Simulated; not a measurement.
**SrNbO3: alloying with Mg**

A solid solution between SrNbO3 and its Mg analogue is modelled by ordered cells of 15 atoms. Wanted: mixing energy, departure from Vegard's rule, gap.

Program: an electronic-structure code. Level of theory: DFT PBEsol, scalar-relativistic, plane waves, PAW. These are calculated values, not measurements.

3 further runs of the same task are left out: 3 set aside as unsound or not needed.

### 1 Starting point

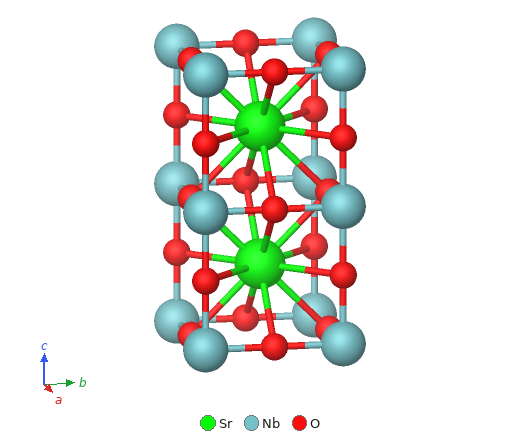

Start, viewed slightly off an axis; strontium green, niobium teal, oxygen red. 1×1×2 cells are drawn. Atoms on the faces are drawn again on the opposite ones.

Coordinates:

```xyz
5
Lattice="4.0181 0.0000 0.0000 0.0000 4.0181 0.0000 0.0000 0.0000 4.0181" Properties=species:S:1:pos:R:3 pbc="T T T"
Sr    2.0090    2.0090    2.0090
Nb    0.0000    0.0000    0.0000
O     0.0000    2.0090    0.0000
O     0.0000    0.0000    2.0090
O     2.0090    0.0000    0.0000
```

It goes back to an entry of the Materials Project, which need not be the stable form.

This cell was relaxed beforehand with the same method: volume 12.97 Å³/atom, gap on the mesh none (metal).

### 2 A first look at the start (MgNbO3, the other end member)

Contents of input.yaml:

```yaml
crystal:
  lattice:
    - [3.761477159, 0.0, 0.0]
    - [0.0, 3.761477159, 0.0]
    - [0.0, 0.0, 3.761477159]
  atoms:
    - { symbol: Mg, position: [0.5, 0.5, 0.5] }
    - { symbol: Nb, position: [0.0, 0.0, 0.0] }
    - { symbol: O, position: [0.0, 0.5, 0.0] }
    - { symbol: O, position: [0.0, 0.0, 0.5] }
    - { symbol: O, position: [0.5, 0.0, 0.0] }
basis:
  ecutwfc: 420
kpoints:
  mp_grid: { grid: [6, 6, 6] }
hamiltonian:
  xc: pbesol
scf:
  occupations: { method: gaussian, width: 0.1 }
output:
  forces: true
  stress: true
  eigenvalues: true
```

Started as:

```console
$ dft run input.yaml --threads 2 --pin off --max-ram 5120MiB --backend cpu --events-out ev --progress --plain --runs-dir out
```

What it wrote, cut to the lines that bear on the results:

```text
Warning: RAYON_NUM_THREADS=2 ignored (pool sized by the plan → 2); use --threads N
[...]
Pseudopotentials: kind: paw
Pseudopotential: Mg, paw, valence charge 10, recommended cutoff 420 eV (normal), Mg.paw
Pseudopotential: Nb, paw, valence charge 13, recommended cutoff 420 eV (normal), Nb.paw
Pseudopotential: O, paw, valence charge 6, recommended cutoff 420 eV (normal), O.paw
Functional definition: PBEsol
[...]
Crystal: 5 atoms, lattice volume = 53.220 Å³
Basis set: ecut = 420 eV, 1021 PW (Γ), exchange–correlation on 54×54×54 points (8 copies of the dense FFT grid, shifted against one another)
Bands: 26, of which v1, the nominal top of the filled ones, is band 21 counted from 1 (20 counted from 0)
[...]
SCF converged after 7 iterations
Free energy (F): -8092.465431 eV
[...]
E sigma→0 (E₀):  -8092.459387 eV
Entropy (-TS):   -0.012089 eV (-2.418 meV/atom)
Fermi energy:    14.022883 eV
[...]
--- Forces (eV/Å), atoms counted from 1 ---
  atom   1  Mg     0.00000000     0.00000000     0.00000000
  atom   2  Nb    -0.00000000     0.00000000     0.00000000
  atom   3  O      0.00000000    -0.00000000     0.00000000
  atom   4  O      0.00000000    -0.00000000     0.00000000
  atom   5  O     -0.00000000    -0.00000000    -0.00000000
[...]
--- Stress (GPa, compression-positive) ---
       41.860851      -0.000000       0.000000
        0.000000      41.860851       0.000000
        0.000000       0.000000      41.860851
  P = ⅓ Tr σ = 41.8609 GPa (418.609 kbar)
--- Band table (eV; the first three rows and the last of 20) ---
[... band rows left out ...]
[...]
```

Wall time 1 s (2 threads of Arm Neoverse V2, shared host); peak memory 0.31 GiB.

The probe gives pressure 41.9 GPa, largest force 0.00 eV/Å, gap on this mesh none (metal). With stress or forces this large, a rough relaxation on a coarse mesh goes ahead of the careful one.

### 3 A loose first relaxation (MgNbO3, the other end member)

Edit input.yaml of step 2 so:

```diff
@@ -23 +23,6 @@
   eigenvalues: true
+relax:
+  adjacent_minimum: "off"
+  f_tol: 0.05
+  max_steps: 60
+  cell: { stress_tol: 0.5 }
```

Started as:

```console
$ dft run input.yaml --threads 2 --pin off --max-ram 5120MiB --backend cpu --events-out ev --progress --plain --runs-dir out
```

What it wrote:

```text
Warning: RAYON_NUM_THREADS=2 ignored (pool sized by the plan → 2); use --threads N
Engine: dft, aarch64-unknown-linux-gnu
[... 5 set-up lines as earlier in the session ...]
  exchange = pbesol_x
  correlation = pbesol_c
Crystal: 5 atoms, lattice volume = 53.220 Å³
Basis set: ecut = 420 eV, 1021 PW (Γ), exchange–correlation on 54×54×54 points (8 copies of the dense FFT grid, shifted against one another)
Bands: 26, of which v1, the nominal top of the filled ones, is band 21 counted from 1 (20 counted from 0)
Symmetry: 48 space group operations
Space group: Pm-3m (ITA 221), of the structure as read, at distance tolerance 3.8e-5 Å
k-points: 20 of 216
Non-local potential: Mg, projectors of the file, l = 0: 3, l = 1: 2, l = 2: 1
Non-local potential: Nb, projectors of the file, l = 0: 3, l = 1: 2, l = 2: 2, l = 3: 1
Non-local potential: O, projectors of the file, l = 0: 2, l = 1: 2, l = 2: 1
PAW form: soft (Blöchl's): semilocal exchange-correlation on the pseudo side does not see the compensation charge
PAW frozen core: Mg, regenerated for the run's functional, and the local potential with it (the file was generated under x = pbe(κ = 0.804, μ = 0.2195149727645171), c = pbe(β = 0.06672455060314922))
PAW frozen core: Nb, regenerated for the run's functional, and the local potential with it (the file was generated under x = pbe(κ = 0.804, μ = 0.2195149727645171), c = pbe(β = 0.06672455060314922))
PAW frozen core: O, regenerated for the run's functional, and the local potential with it (the file was generated under x = pbe(κ = 0.804, μ = 0.2195149727645171), c = pbe(β = 0.06672455060314922))
PAW one-centre angular grid: Mg, 110 points (default); XC on 64 Gauss nodes
PAW one-centre angular grid: Nb, 590 points (default); XC on 64 Gauss nodes
PAW one-centre angular grid: O, 110 points (default); XC on 64 Gauss nodes
Initial density: superposition of atomic densities (neutral atoms: chi_scale 0, normalization atom), corrected by the library's trained network
Initial wavefunctions: pseudopotential atomic-orbital guess
Functional: x = pbesol(κ = 0.804, μ = 0.12345679012345678), c = pbesol(β = 0.046)
SCF iter   1: F=—  HF=-8092.509554 eV  |F-HF|=—  |Δ(HF+E_count)|=         —  Δρ=1.76e-2  dr2=1.70e-1  ethr=1.77e-3  ⟨swp⟩=5.2  Hψ=2277  notcnv=0
preconditioner: auto → Resta (q_TF=auto, 2.612 Å⁻¹)  ε∞=5.1  [insulator: Δε(μ)=0.236 eV  Ē_g=12.507 eV  σ=0.100 eV  W_gap=0.69  n_scr=18 (ndim 8)  ℏωp=25.5 eV  f_vac=0.000  D(μ)=1.81/eV (n_scr^D=18)  ε∞_Penn≈5.1]
SCF iter   2: F=—  HF=-8092.467790 eV  |F-HF|=—  |Δ(HF+E_count)|=   4.18e-2  Δρ=3.99e-3  dr2=8.84e-3  ethr=4.15e-4  ⟨swp⟩=2.1  Hψ=926  notcnv=0  defer=24
preconditioner: auto → Kerker (q_TF=auto, 2.612 Å⁻¹)  [metal: Δε(μ)=0.089 eV  Ē_g=12.639 eV  σ=0.100 eV  W_gap=0.46  n_scr=18 (ndim 8)  ℏωp=25.5 eV  f_vac=0.000  D(μ)=2.15/eV (n_scr^D=18)]
SCF iter   3: F=—  HF=-8092.466655 eV  |F-HF|=—  |Δ(HF+E_count)|=   1.13e-3  Δρ=2.02e-3  dr2=3.62e-3  ethr=2.16e-5  ⟨swp⟩=2.5  Hψ=727  notcnv=0  defer=24
SCF iter   4: F=—  HF=-8092.466086 eV  |F-HF|=—  |Δ(HF+E_count)|=   5.69e-4  Δρ=9.00e-4  dr2=7.24e-4  ethr=8.83e-6  ⟨swp⟩=1.0  Hψ=496  notcnv=0  defer=24
SCF iter   5: F=—  HF=-8092.465927 eV  |F-HF|=—  |Δ(HF+E_count)|=   1.59e-4  Δρ=1.80e-4  dr2=2.56e-5  ethr=1.77e-6  ⟨swp⟩=2.5  Hψ=860  notcnv=0  defer=24
SCF iter   6: F=—  HF=-8092.465431 eV  |F-HF|=—  |Δ(HF+E_count)|=   4.96e-4  Δρ=4.67e-5  dr2=1.36e-6  ethr=6.23e-8  ⟨swp⟩=2.2  Hψ=899  notcnv=0  defer=24
SCF iter   7: F=-8092.465431 eV  HF=-8092.465431 eV  |F-HF|=2.58e-8  |Δ(HF+E_count)|=   2.13e-7  Δρ=9.67e-6  dr2=5.82e-8  ethr=2.44e-10  ⟨swp⟩=6.8  Hψ=2557  notcnv=0
SCF 1 converged in 7 iterations: F = -8092.465431 eV  dr2 = 5.82e-8
relax step   1: F+E_penalty+E_count = -8092.46543102 eV  Δ(F+E_penalty+E_count) = +0.000e0 eV  max|allowed force component| = 5.656e-30 eV/Å  Δτ_max = 0.0000 Å  P = +41.861 GPa  Ω = 53.220 Å³  (7 SCF iters, dr2 threshold 1.00e-7 eV, accepted)
[... 15 lines left out ...]
relax step   2: F+E_penalty+E_count = -8093.40187175 eV  Δ(F+E_penalty+E_count) = -9.364e-1 eV  max|allowed force component| = 5.167e-30 eV/Å  Δτ_max = 0.0000 Å  P = +0.174 GPa  Ω = 61.501 Å³  energy of the carried Pulay correction = -3.315e-2 eV  (7 SCF iters, dr2 threshold 5.00e-7 eV, accepted)
[... 21 lines left out ...]
relax step   4: F+E_penalty+E_count = -8093.47741848 eV  Δ(F+E_penalty+E_count) = -1.640e-3 eV  max|allowed force component| = 7.179e-30 eV/Å  Δτ_max = 0.0000 Å  P = +0.481 GPa  Ω = 61.948 Å³  energy of the carried Pulay correction = -1.720e-3 eV  (5 SCF iters, dr2 threshold 5.00e-7 eV, accepted)
[... 8 lines left out ...]
relax step   5: F+E_penalty+E_count = -8093.47880506 eV  Δ(F+E_penalty+E_count) = -1.387e-3 eV  max|allowed force component| = 4.562e-30 eV/Å  Δτ_max = 0.0000 Å  P = +0.489 GPa  Ω = 61.948 Å³  stress off target by 4.89e-1 GPa  SCF on the basis re-selected at this cell (its energy is not comparable with the rows above)  (5 SCF iters)
[... 1 line left out ...]
SCF converged after 5 iterations
Free energy (F): -8093.478805 eV
Harris-Foulkes:  -8093.478805 eV  (|F-HF|=2.16e-10)
Internal energy: -8093.463569 eV  (E = F + TS)
E sigma→0 (E₀):  -8093.471187 eV
Entropy (-TS):   -0.015236 eV (-3.047 meV/atom)
Fermi energy:    11.433998 eV
--- Per-component energies (eV) ---
  E_band       = -495.322044
  E_kinetic    = 997.153582
  E_local      = -3430.299263  (includes V_loc(G=0)·N_el)
  E_nonlocal   = 358.595365
  E_hartree    = 1177.220491
  E_xc         = -422.219186
  E_vxc        = -530.819952  (∫ρ·V_xc dr)
  E_paw        = -3756.267819  (= ΣΔE_a)
  E_vpaw       = -244.400581  (= ΣTr[D̂ρ^β])
  E_aug_tail   = 0.007217  (compensation charges beyond the density's cutoff)
  E_ewald      = -3018.007392
  E_core_change = 0.353435  (= ΣΔE_core)
  E_smearing   = -0.015236  (= −TS)
  E_closure    = -0.000000  (closes the sum)
  Σ components = -8093.478805   (vs F -8093.478805, Δ=0.00e0)
--- Forces (eV/Å), atoms counted from 1 ---
  atom   1  Mg     0.00000000    -0.00000000    -0.00000000
  atom   2  Nb     0.00000000    -0.00000000     0.00000000
  atom   3  O      0.00000000    -0.00000000     0.00000000
  atom   4  O      0.00000000     0.00000000    -0.00000000
  atom   5  O     -0.00000000    -0.00000000     0.00000000
  max |Σ_I F_I| component: 7.89e-30 eV/Å
--- Stress (GPa, compression-positive) ---
        0.488709      -0.000000      -0.000000
       -0.000000       0.488709       0.000000
       -0.000000       0.000000       0.488709
  P = ⅓ Tr σ = 0.4887 GPa (4.887 kbar)
--- Band table (eV; the first three rows and the last of 20) ---
[... 4 lines left out ...]
--- Relaxed structure (3 steps of the walk, 3 accepted, 2 SCFs on fresh bases) ---
  F+E_penalty+E_count = -8093.47880506 eV   max|allowed force component| = 4.562e-30 eV/Å   (the final SCF, on the basis selected at the relaxed cell)
  cell:  # Å, volume = 61.9476 Å³
    - [3.9567753323737116, -9.30866139787164e-34, 2.311115933264683e-33]
    - [-6.7407548053553255e-34, 3.9567753323737116, 0.0]
    - [2.5679065925163143e-34, 0.0, 3.9567753323737116]
  atoms:
    - { symbol: Mg, position: [0.5, 0.5, 0.5] }
    - { symbol: Nb, position: [-1.365371360223474e-35, -1.066696375146546e-37, -1.0666963751729818e-37] }
    - { symbol: O, position: [-1.3653713602236068e-35, 0.5, -2.2400623878669e-36] }
    - { symbol: O, position: [-2.2187284603633521e-35, -2.7734105754501416e-36, 0.5] }
    - { symbol: O, position: [0.5, 3.093419488008759e-36, -6.400178251057383e-37] }
```

Wall time 5.3 s (2 threads of Arm Neoverse V2, shared host); peak memory 0.34 GiB.

Step by step:

```csv
step,energy from step 1 (eV/cell),largest force component (eV/Å),pressure (GPa),volume (Å³)
1,0.0000,0.0000,41.86,53.22
2,-0.9364,0.0000,0.17,61.50
3,-1.0103,0.0000,1.94,61.50
4,-1.0120,0.0000,0.48,61.95
5,-1.0134,0.0000,0.49,61.95
```

Step 1 is the start. Steps 3, 5 each repeat the geometry before them on a plane-wave basis chosen anew, so the energy can jump there without any move.

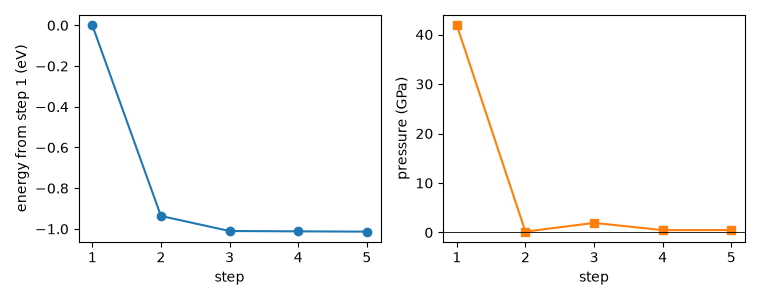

Energy and pressure along the relaxation.

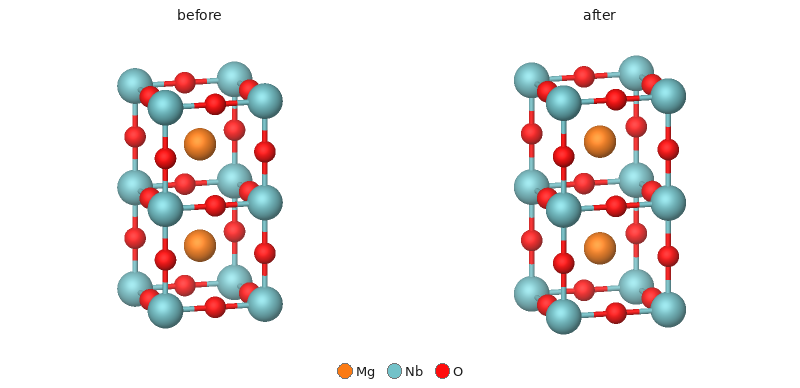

The structure before (left) and after (right) the relaxation, drawn at the same scale.

|  | before | after | change |
| --- | --- | --- | --- |
| a (Å) | 3.761 | 3.957 | +5.2 % |
| b (Å) | 3.761 | 3.957 | +5.2 % |
| c (Å) | 3.761 | 3.957 | +5.2 % |
| volume (Å³/atom) | 10.64 | 12.39 | +16.4 % |
| shortest distance (Å) | 1.881 | 1.978 | +5.2 % |
| space group (0.01 Å) | Pm-3m | Pm-3m | same |

Forces and stress were held to the start's 48 operations: a distortion of lower symmetry was not tested.

### 4 Relaxing cell and atoms (MgNbO3, the other end member)

Edit input.yaml of step 3 so:

```diff
@@ -2,5 +2,5 @@
   lattice:
-    - [3.761477159, 0.0, 0.0]
-    - [0.0, 3.761477159, 0.0]
-    - [0.0, 0.0, 3.761477159]
+    - [3.9567753324, 0.0, 0.0]
+    - [0.0, 3.9567753324, 0.0]
+    - [0.0, 0.0, 3.9567753324]
   atoms:
@@ -14,3 +14,3 @@
 kpoints:
-  mp_grid: { grid: [6, 6, 6] }
+  mp_grid: { grid: [10, 10, 10] }
 hamiltonian:
@@ -25,4 +25,4 @@
   adjacent_minimum: "off"
-  f_tol: 0.05
+  f_tol: 0.01
   max_steps: 60
-  cell: { stress_tol: 0.5 }
+  cell: { stress_tol: 0.1 }
```

Started as:

```console
$ dft run input.yaml --threads 2 --pin off --max-ram 5120MiB --backend cpu --events-out ev --progress --plain --runs-dir out
```

What it wrote:

```text
Warning: RAYON_NUM_THREADS=2 ignored (pool sized by the plan → 2); use --threads N
[... 8 set-up lines as earlier in the session ...]
Crystal: 5 atoms, lattice volume = 61.948 Å³
Basis set: ecut = 420 eV, 1213 PW (Γ), exchange–correlation on 54×54×54 points (8 copies of the dense FFT grid, shifted against one another)
Bands: 26, of which v1, the nominal top of the filled ones, is band 21 counted from 1 (20 counted from 0)
[... 1 set-up line as earlier in the session ...]
Space group: Pm-3m (ITA 221), of the structure as read, at distance tolerance 4.0e-5 Å
k-points: 56 of 1000
[... 13 set-up lines as earlier in the session ...]
SCF iter   1: F=—  HF=-8093.551759 eV  |F-HF|=—  |Δ(HF+E_count)|=         —  Δρ=1.73e-2  dr2=1.81e-1  ethr=1.77e-3  ⟨swp⟩=5.2  Hψ=6365  notcnv=0
preconditioner: auto → Kerker (q_TF=auto, 2.547 Å⁻¹)  [metal: Δε(μ)=0.010 eV  Ē_g=11.294 eV  σ=0.100 eV  W_gap=0.06  n_scr=18 (ndim 8)  ℏωp=23.6 eV  f_vac=0.000  D(μ)=2.27/eV (n_scr^D=18)]
SCF iter   2: F=—  HF=-8093.519759 eV  |F-HF|=—  |Δ(HF+E_count)|=   3.20e-2  Δρ=6.39e-3  dr2=3.28e-2  ethr=4.41e-4  ⟨swp⟩=1.8  Hψ=2003  notcnv=0  defer=35
SCF iter   3: F=—  HF=-8093.513899 eV  |F-HF|=—  |Δ(HF+E_count)|=   5.86e-3  Δρ=1.44e-3  dr2=2.03e-3  ethr=8.01e-5  ⟨swp⟩=2.2  Hψ=1842  notcnv=0  defer=35
SCF iter   4: F=—  HF=-8093.513643 eV  |F-HF|=—  |Δ(HF+E_count)|=   2.56e-4  Δρ=2.15e-4  dr2=5.32e-5  ethr=4.94e-6  ⟨swp⟩=2.1  Hψ=1715  notcnv=0  defer=35
SCF iter   5: F=—  HF=-8093.513104 eV  |F-HF|=—  |Δ(HF+E_count)|=   5.40e-4  Δρ=7.65e-5  dr2=5.28e-6  ethr=1.30e-7  ⟨swp⟩=2.2  Hψ=2276  notcnv=0  defer=35
SCF iter   6: F=—  HF=-8093.513102 eV  |F-HF|=—  |Δ(HF+E_count)|=   1.34e-6  Δρ=2.10e-5  dr2=4.21e-7  ethr=1.29e-8  ⟨swp⟩=2.1  Hψ=1951  notcnv=0  defer=35
SCF iter   7: F=-8093.513102 eV  HF=-8093.513102 eV  |F-HF|=1.03e-8  |Δ(HF+E_count)|=   1.33e-7  Δρ=6.69e-6  dr2=2.45e-8  ethr=2.44e-10  ⟨swp⟩=7.5  Hψ=6044  notcnv=0
SCF 1 converged in 7 iterations: F = -8093.513102 eV  dr2 = 2.45e-8
relax step   1: F+E_penalty+E_count = -8093.51310203 eV  Δ(F+E_penalty+E_count) = +0.000e0 eV  max|allowed force component| = 7.961e-30 eV/Å  Δτ_max = 0.0000 Å  P = +0.501 GPa  Ω = 61.948 Å³  (7 SCF iters, dr2 threshold 1.00e-7 eV, accepted)
[... 10 lines left out ...]
relax step   2: F+E_penalty+E_count = -8093.51268791 eV  Δ(F+E_penalty+E_count) = +4.141e-4 eV  max|allowed force component| = 5.443e-30 eV/Å  Δτ_max = 0.0000 Å  P = -0.066 GPa  Ω = 62.120 Å³  energy of the carried Pulay correction = -6.474e-4 eV  (4 SCF iters, dr2 threshold 5.00e-7 eV, accepted)
[... 10 lines left out ...]
relax step   3: F+E_penalty+E_count = -8093.51337881 eV  Δ(F+E_penalty+E_count) = -6.909e-4 eV  max|allowed force component| = 5.943e-30 eV/Å  Δτ_max = 0.0000 Å  P = -0.048 GPa  Ω = 62.120 Å³  stress off target by 4.79e-2 GPa  SCF on the basis re-selected at this cell (its energy is not comparable with the rows above)  (6 SCF iters)
[... 1 line left out ...]
SCF converged after 6 iterations
Free energy (F): -8093.513379 eV
Harris-Foulkes:  -8093.513379 eV  (|F-HF|=2.73e-12)
Internal energy: -8093.503216 eV  (E = F + TS)
E sigma→0 (E₀):  -8093.508297 eV
Entropy (-TS):   -0.010163 eV (-2.033 meV/atom)
Fermi energy:    11.361601 eV
--- Per-component energies (eV) ---
  E_band       = -498.260476
  E_kinetic    = 996.278231
  E_local      = -3432.232586  (includes V_loc(G=0)·N_el)
  E_nonlocal   = 358.388910
  E_hartree    = 1176.997827
  E_xc         = -422.062238
  E_vxc        = -530.609434  (∫ρ·V_xc dr)
  E_paw        = -3756.027242  (= ΣΔE_a)
  E_vpaw       = -244.088419  (= ΣTr[D̂ρ^β])
  E_aug_tail   = 0.007217  (compensation charges beyond the density's cutoff)
  E_ewald      = -3015.206771
  E_core_change = 0.353435  (= ΣΔE_core)
  E_smearing   = -0.010163  (= −TS)
  E_closure    = -0.000000  (closes the sum)
  Σ components = -8093.513379   (vs F -8093.513379, Δ=0.00e0)
--- Forces (eV/Å), atoms counted from 1 ---
  atom   1  Mg    -0.00000000    -0.00000000    -0.00000000
  atom   2  Nb     0.00000000    -0.00000000    -0.00000000
  atom   3  O      0.00000000     0.00000000    -0.00000000
  atom   4  O      0.00000000     0.00000000    -0.00000000
  atom   5  O      0.00000000     0.00000000    -0.00000000
  max |Σ_I F_I| component: 5.13e-30 eV/Å
--- Stress (GPa, compression-positive) ---
       -0.047878      -0.000000      -0.000000
       -0.000000      -0.047878      -0.000000
       -0.000000      -0.000000      -0.047878
  P = ⅓ Tr σ = -0.0479 GPa (-0.479 kbar)
--- Band table (eV; the first three rows and the last of 56) ---
[... 4 lines left out ...]
--- Relaxed structure (2 steps of the walk, 2 accepted, 1 SCFs on fresh bases) ---
  F+E_penalty+E_count = -8093.51337881 eV   max|allowed force component| = 5.943e-30 eV/Å   (the final SCF, on the basis selected at the relaxed cell)
  cell:  # Å, volume = 62.1203 Å³
    - [3.9604505120747073, -1.623749529935853e-35, 8.024708101613482e-36]
    - [-1.623749529935853e-35, 3.9604505120747073, 0.0]
    - [8.024708101613482e-36, 0.0, 3.9604505120747073]
  atoms:
    - { symbol: Mg, position: [0.5, 0.5, 0.5] }
    - { symbol: Nb, position: [-4.753342819125537e-39, -1.1091133244626253e-38, 4.75334281912554e-39] }
    - { symbol: O, position: [-1.1566467526538778e-37, 0.5, 1.2675580851001435e-38] }
    - { symbol: O, position: [-1.235869132972639e-37, -1.1091133244626253e-38, 0.5] }
    - { symbol: O, position: [0.5, 5.22867710103811e-38, 1.267558085100147e-38] }
```

Wall time 7.7 s (2 threads of Arm Neoverse V2, shared host); peak memory 0.38 GiB.

Relaxation path:

```csv
step,energy from step 1 (eV/cell),largest force component (eV/Å),pressure (GPa),volume (Å³)
1,0.0000,0.0000,0.50,61.95
2,0.0004,0.0000,-0.07,62.12
3,-0.0003,0.0000,-0.05,62.12
```

Step 1 is the start. Step 3 repeats the geometry before it on a plane-wave basis chosen anew for that cell, so its energy need not be comparable with the rows above.

|  | before | after | change |
| --- | --- | --- | --- |
| a (Å) | 3.957 | 3.960 | +0.1 % |
| b (Å) | 3.957 | 3.960 | +0.1 % |
| c (Å) | 3.957 | 3.960 | +0.1 % |
| volume (Å³/atom) | 12.39 | 12.42 | +0.3 % |
| shortest distance (Å) | 1.978 | 1.980 | +0.1 % |
| space group (0.01 Å) | Pm-3m | Pm-3m | same |

The run keeps the 48 symmetry operations of the start, so it could not have lowered the symmetry.

### 5 Changing settings: occupations.method fermi_dirac, preconditioner kerker

Contents of input.yaml:

```yaml
crystal:
  lattice:
    - [3.9604505121, 0.0, 0.0]
    - [0.0, 3.9604505121, 0.0]
    - [0.0, 0.0, 3.9604505121]
  atoms:
    - { symbol: Mg, position: [0.5, 0.5, 0.5] }
    - { symbol: Nb, position: [0.0, 0.0, 0.0] }
    - { symbol: O, position: [0.0, 0.5, 0.0] }
    - { symbol: O, position: [0.0, 0.0, 0.5] }
    - { symbol: O, position: [0.5, 0.0, 0.0] }
basis:
  ecutwfc: 420
kpoints:
  mp_grid: { grid: [10, 10, 10] }
hamiltonian:
  xc: pbesol
scf:
  occupations: { method: fermi_dirac, width: 0.1 }
  mixing: { preconditioner: kerker }
output:
  forces: true
  eigenvalues: true
  stress: true
```

Started as:

```console
$ dft run input.yaml --threads 2 --pin off --max-ram 5120MiB --backend cpu --events-out ev --progress --plain --runs-dir out
```

What it wrote, cut to the lines that bear on the results:

```text
Warning: RAYON_NUM_THREADS=2 ignored (pool sized by the plan → 2); use --threads N
[...]
[... 5 set-up lines as earlier in the session ...]
[...]
Crystal: 5 atoms, lattice volume = 62.120 Å³
[...]
  atom   2  Nb    -0.00000000     0.00000000    -0.00000000
  atom   3  O      0.00000000     0.00000000     0.00000000
  atom   4  O      0.00000000     0.00000000     0.00000000
  atom   5  O      0.00000000    -0.00000000     0.00000000
[...]
--- Stress (GPa, compression-positive) ---
       -0.015505      -0.000000      -0.000000
        0.000000      -0.015505       0.000000
        0.000000       0.000000      -0.015505
  P = ⅓ Tr σ = -0.0155 GPa (-0.155 kbar)
--- Band table (eV; the first three rows and the last of 56) ---
[... band rows left out ...]
[...]
```

Wall time 2.3 s (2 threads of Arm Neoverse V2, shared host); peak memory 0.36 GiB.

```
    run     ending        energy change  pressure (GPa)  gap (eV)  force (eV/Å)  cycles   time
 step 4  converged                    0             0.0      0.00          0.00       -  7.7 s
variant  converged  -0.6 meV/atom (σ→0)             0.0      0.00          0.00       7  2.3 s
```

Changing the smearing and mixing moves the energy by -0.6 meV/atom (σ→0 values).

### 6 The supercell

The supercell (0 -1 1; -1 1 0; -1 -1 -1, in the relaxed cell's vectors) has 15 atoms and 3 Sr sites. Mesh and smearing are the same for all, so that energies can be compared.

(Part 1 of 4 ends here.)
